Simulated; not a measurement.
# Phonon dispersion of TlCl

TlCl (space group Pm3̄m, No. 221), with a = 3.900 Å. The plot shows phonons computed with PBE by density-functional perturbation theory on 4 × 4 × 4 wavevectors, at the computed lattice constants.

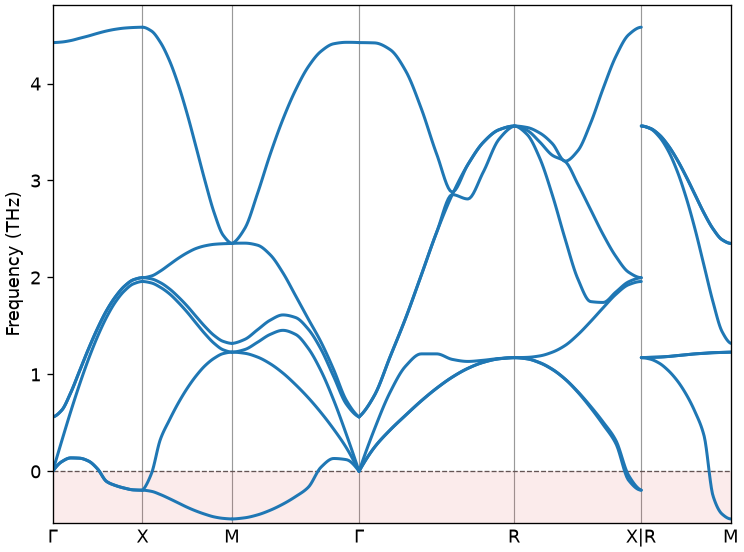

Imaginary frequencies are drawn below zero, as usual. Two branches dip below zero; the softest mode has 0.49i THz, at M. A static lattice of this kind isn't a minimum of the energy with PBE: displacing the atoms along the softest mode lowers it. In it Tl has 100 % of the kinetic energy. Interpolated over the whole Brillouin zone, roughly 5 % of the modes are imaginary. So small an imaginary frequency can change sign with the volume or the settings. Vibrations at finite temperature, which this calculation leaves out, can still hold such a structure together.

The lowest polar modes of TlCl at the zone centre depend strongly on volume, functional and k-points, so their values here are no measure of the real ones.

Cost of the run (DFPT phonons, PBE, TlCl, 2 atoms, k-mesh 8×8×8, cutoff 420 eV, q-mesh 4×4×4): 3.2 min of wall time on 2 threads of Arm Neoverse V2, shared host.
